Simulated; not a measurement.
# Single-point calculation of C₂H₅BrO

C₂H₅BrO, computed with RKS wPBEh/def2-SVP.

The geometry comes from this level: PBE0-D4/def2-TZVP. Figures and captions count atoms from 1; the log counts them from 0 in places.

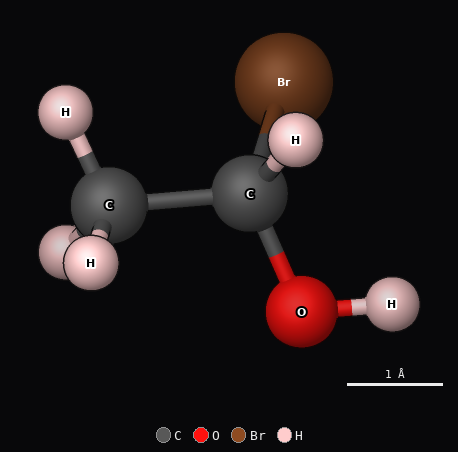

The structure as given in the input (ball-and-stick view, seen at a tilt). Bond lengths as drawn: Br–C 2.01 Å, C–C 1.50 Å, C–H 1.09 Å, C–O 1.37 Å and H–O 0.96 Å.

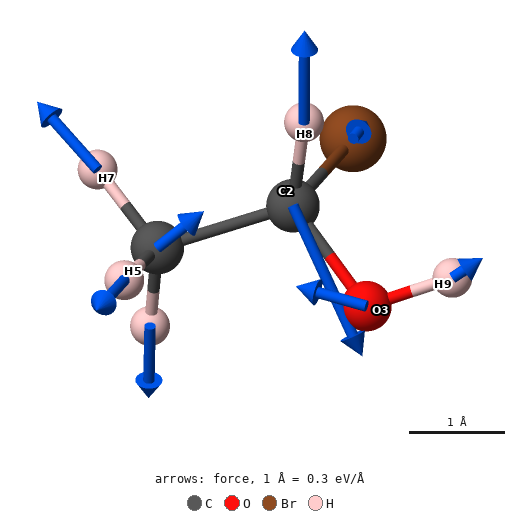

Forces on the atoms as blue arrows (ball-and-stick view, seen at a tilt; atoms are numbered from 1 in the order of the input). The largest act on C2 (0.53 eV/Å); H8 (0.35 eV/Å); H7 (0.30 eV/Å); H6 (0.29 eV/Å), among others. The geometry is not a stationary point of this energy.

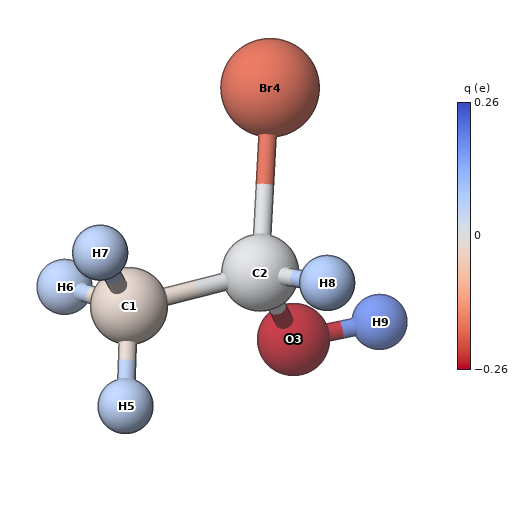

Mulliken charges, as the colour of each atom (ball-and-stick view, seen at a tilt; atoms are numbered from 1 in the order of the input; Mulliken charges depend strongly on the basis). By element: C −0.02 to 0.00, O −0.25, Br −0.18 and H +0.06 to +0.19 e.

The input and output of the run follow.

**Input file**
```yaml
crystal:
  periodic: [false, false, false]
  atoms:
    - {symbol: C, position_ang: [-0.426056, 0.685464, -0.658393]}
    - {symbol: C, position_ang: [0.307744, -0.360890, 0.124598]}
    - {symbol: O, position_ang: [0.514282, 0.083565, 1.405031]}
    - {symbol: Br, position_ang: [-0.763678, -2.057959, 0.128214]}
    - {symbol: H, position_ang: [0.184453, 1.591987, -0.690308]}
    - {symbol: H, position_ang: [-1.375331, 0.918893, -0.175578]}
    - {symbol: H, position_ang: [-0.615124, 0.344789, -1.675091]}
    - {symbol: H, position_ang: [1.227555, -0.687304, -0.364665]}
    - {symbol: H, position_ang: [1.034453, -0.564943, 1.889189]}
basis:
  gaussian: {orbitals: def2-SVP, nuclear_model: gaussian}
hamiltonian: {xc: {name: wPBEh}}
output: {forces: true}
```

Launched with:
```bash
dft run in.yaml --threads 4 --pin off --events-out ev --progress --plain --max-ram 10444MiB
```

**Log**
```
Functional definition: wPBEh
  name "wPBEh"
  cite "Heyd, Scuseria & Ernzerhof, J. Chem. Phys. 118, 8207 (2003) doi:10.1063/1.1564060"
  cite "Krukau, Vydrov, Izmaylov & Scuseria, J. Chem. Phys. 125, 224106 (2006) doi:10.1063/1.2404663"
  cite "Heyd & Scuseria, J. Chem. Phys. 120, 7274 (2004) doi:10.1063/1.1668634"
  cite "Ernzerhof & Perdew, J. Chem. Phys. 109, 3313 (1998) doi:10.1063/1.476928"
  cite "Perdew, Burke & Ernzerhof, Phys. Rev. Lett. 77, 3865 (1996) doi:10.1103/PhysRevLett.77.3865"
  parent pbe
  parameter a = 0.25
  parameter omega = 0.11/bohr
  exchange = wpbe_x - a*pbe_x_sr(omega) + a*exact_x_sr(omega)
  correlation = pbe_c
983 factors; integrals over basis functions are off by at most 1.4e-3 eV
76 factors; integrals over basis functions are off by at most 3.5e-7 eV
mean field evaluation 1: about -74218.4975 eV, gradient 5.0e1 eV
mean field evaluation 2: about -74213.2949 eV, gradient 7.0e1 eV
mean field evaluation 4: about -74223.9167 eV, gradient 2.7e0 eV
mean field evaluation 8: about -74224.0627 eV, gradient 3.2e-1 eV
mean field evaluation 16: about -74224.0630 eV, gradient 5.3e-5 eV
mean field -74224.06295549 eV, -2727.6840027373 hartree, gradient 5.3e-5 eV, S^2 0.000000; 0 other end points of the search recorded, 0 dependent functions left out
the calculation of the forces begins
reference -74224.06298578 eV, -2727.6840038507 hartree; 30, 30 occupied and 69, 69 virtual orbitals, 983 factors
Total energy: -74224.06298578 eV, -2727.6840038507 hartree
Atom 0 at    -0.426056     0.685464    -0.658393 Å, force     0.134703    -0.135021     0.035155 eV/Å
Atom 1 at     0.307744    -0.360890     0.124598 Å, force    -0.160737     0.154010     0.478091 eV/Å
Atom 2 at     0.514282     0.083565     1.405031 Å, force    -0.099590     0.058345    -0.209615 eV/Å
Atom 3 at    -0.763678    -2.057959     0.128214 Å, force    -0.054519    -0.111228    -0.004643 eV/Å
Atom 4 at     0.184453     1.591987    -0.690308 Å, force     0.147801     0.234290    -0.001744 eV/Å
Atom 5 at    -1.375331     0.918893    -0.175578 Å, force    -0.248016     0.060075     0.145810 eV/Å
Atom 6 at    -0.615124     0.344789    -1.675091 Å, force    -0.059628    -0.074125    -0.285410 eV/Å
Atom 7 at     1.227555    -0.687304    -0.364665 Å, force     0.277289    -0.094457    -0.188618 eV/Å
Atom 8 at     1.034453    -0.564943     1.889189 Å, force     0.062698    -0.091889     0.030972 eV/Å
Dipole moment:     0.368349     0.179366    -0.051601 e Å
```

**Key numbers**

```json
{"quantity": "outcome", "value": "converged"}
{"quantity": "total energy", "value": "−74224.0630 eV"}
{"quantity": "SCF solution under orbital rotations", "value": "stable"}
{"quantity": "largest force (length of the vector)", "value": "0.527 eV/Å"}
{"quantity": "dipole moment", "value": "1.98 D"}
{"quantity": "hardware", "value": "4 threads of Intel Xeon @ 2.30GHz, 23 GiB of memory available, shared host"}
{"quantity": "wall time", "value": "0.8 s (CPU time 2.6 s)"}
{"quantity": "peak memory", "value": "0.22 GiB"}
```
